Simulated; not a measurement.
**Single-point calculation of C₂H₈AlCl**

C₂H₈AlCl, computed with RKS PBE0-D4/def2-TZVPP.

The geometry is the product side of a reaction. The reaction was set up to form Al1–Cl7 and C2–H6 and to break Al1–C2 and H6–Cl7 (atoms counted from 1 in the order of the input); sticks are drawn by distance alone. The geometry comes from this level: PBE0-D4/def2-TZVP.

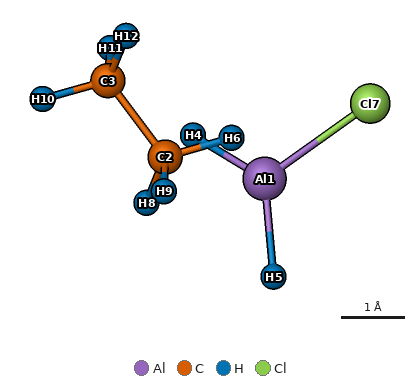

Figure 1. The input geometry (ball-and-stick view, seen at a tilt; atoms are numbered from 1 in the order of the input). Sticks mark near contacts.

## Input
```yaml
crystal:
  periodic: [false, false, false]
  atoms:
    - {symbol: Al, position_ang: [-0.911926, 1.507393, 1.080007]}
    - {symbol: C, position_ang: [0.266803, -0.090425, -0.811592]}
    - {symbol: C, position_ang: [0.548086, -1.521973, -0.399149]}
    - {symbol: H, position_ang: [-1.627495, 0.219269, 1.642717]}
    - {symbol: H, position_ang: [-1.526467, 2.484220, 0.005826]}
    - {symbol: H, position_ang: [0.771987, 0.614807, -0.129218]}
    - {symbol: Cl, position_ang: [0.767949, 2.203617, 2.159111]}
    - {symbol: H, position_ang: [-0.811706, 0.105283, -0.866133]}
    - {symbol: H, position_ang: [0.662562, 0.154921, -1.799545]}
    - {symbol: H, position_ang: [0.103414, -2.224378, -1.106525]}
    - {symbol: H, position_ang: [0.135478, -1.736947, 0.588326]}
    - {symbol: H, position_ang: [1.621416, -1.715589, -0.363721]}
basis:
  gaussian: {orbitals: def2-TZVPP}
hamiltonian: {xc: pbe0, dispersion: d4}
output: {orbitals: {seedname: orbitals}}
```

Launch command:
```bash
dft run in.yaml --threads 4 --pin off --events-out ev --progress --plain --max-ram 9574MiB
```

## What the program printed
```
Functional definition: PBE0
  name "PBE0"
  cite "Adamo & Barone, J. Chem. Phys. 110, 6158 (1999) doi:10.1063/1.478522"
  cite "Perdew, Burke & Ernzerhof, Phys. Rev. Lett. 77, 3865 (1996) doi:10.1103/PhysRevLett.77.3865"
  parent pbe
  parameter a = 0.25
  parameter kappa = 0.804
  parameter beta = 0.06672455060314922
  exchange = (1 - a)*pbe_x(kappa = kappa, mu = beta*pi^2/3) + a*exact_x
  correlation = pbe_c(beta = beta)
1457 factors; their error is unknown
mean field evaluation 1: about -21310.5044 eV, gradient 5.3e1 eV
mean field evaluation 2: about -21308.2699 eV, gradient 5.9e1 eV
mean field evaluation 4: about -21317.0714 eV, gradient 1.5e0 eV
mean field evaluation 8: about -21317.1039 eV, gradient 6.2e-2 eV
mean field -21317.10394796 eV, -783.3891208355 hartree, gradient 5.4e-5 eV, S^2 0.000000; 0 other end points of the search recorded, 0 dependent functions left out
reference -21317.10398407 eV, -783.3891221626 hartree; 25, 25 occupied and 233, 233 virtual orbitals, 1457 factors
Total energy: -21317.28667379 eV, -783.3958358860 hartree
```

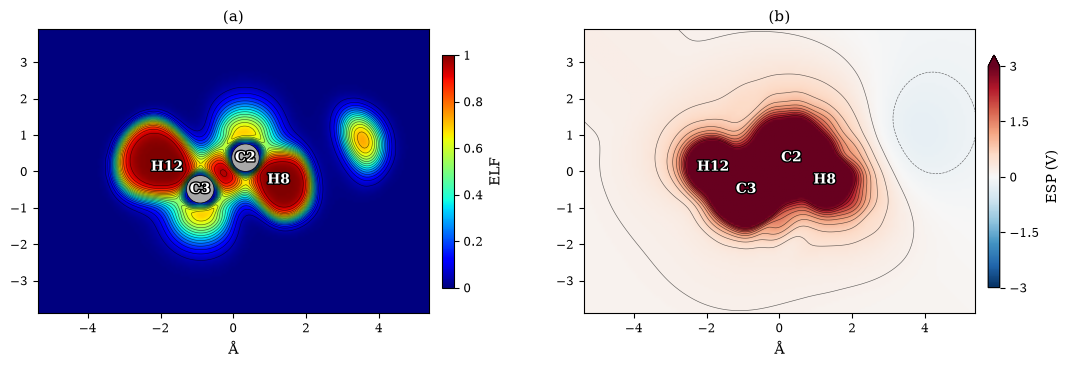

Figure 2. (a) electron localisation function; (b) electrostatic potential on the plane of atoms C3, C2 and H8. Grey discs, where drawn, cover atomic cores. C–C (1.52 Å): the ELF peaks at about 0.95 between the atoms, which marks a covalent bond. C–H (1.09 Å): the ELF climbs to about 1 towards the hydrogen, as it does in any bond to H; a covalent bond by its length. The potential has no marked negative region in this plane.

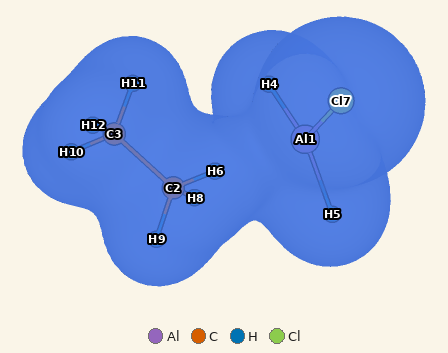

Figure 3. Isosurface of the electron density at 0.05 e/Å³ (blue), seen face on. At this value the surface is in one piece. On the grid the lowest density along these lines, outside the cores, is 0.11 e/Å³ (C···Al, 2.74 Å), 1.7 e/Å³ (C–C, 1.52 Å), 0.51 e/Å³ (Al–Cl, 2.11 Å) and 1.9 e/Å³ (C–H, 1.09 Å).

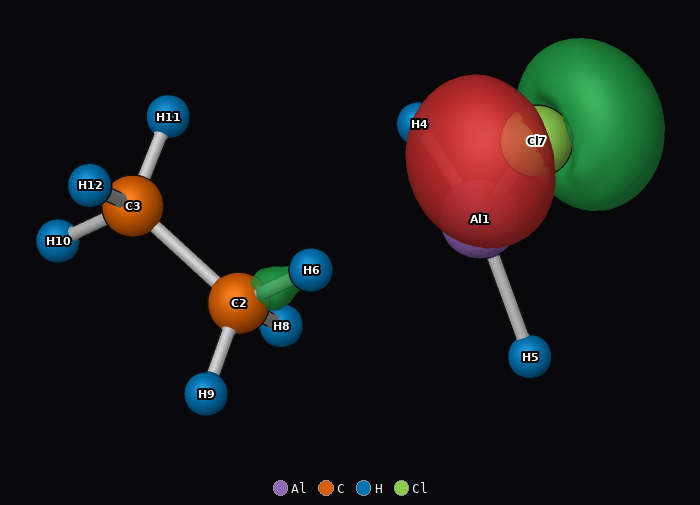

Figure 4. The HOMO−1 at ±0.2 Å⁻³ᐟ² (green and red are the two phases), seen face on. Its energy is −9.07 eV.

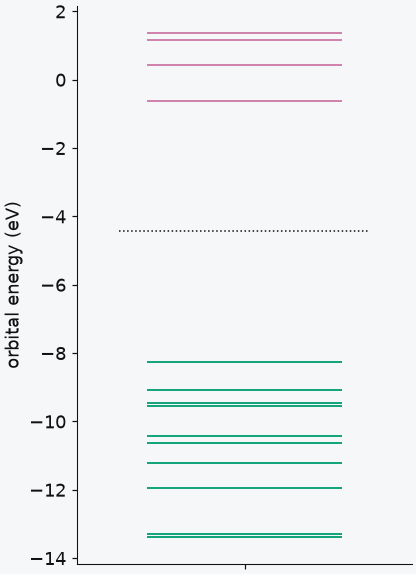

Figure 5. Orbital energies near the frontier; the dotted line parts filled from empty levels, and levels within 0.02 eV of each other stand side by side. Highest filled −8.26 eV, lowest empty −0.63 eV, 7.63 eV apart.

## Summary

```csv
quantity,value
outcome,converged
total energy,−21317.2867 eV
mean-field energy,−21317.1040 eV
dispersion energy,−0.1827 eV
SCF solution under orbital rotations,stable
HOMO,−8.26 eV
LUMO,−0.63 eV
hardware,"4 threads of Arm Neoverse V1, 23 GiB of memory available, shared host"
wall time,2.9 s (CPU time 11 s)
peak memory,0.63 GiB
```
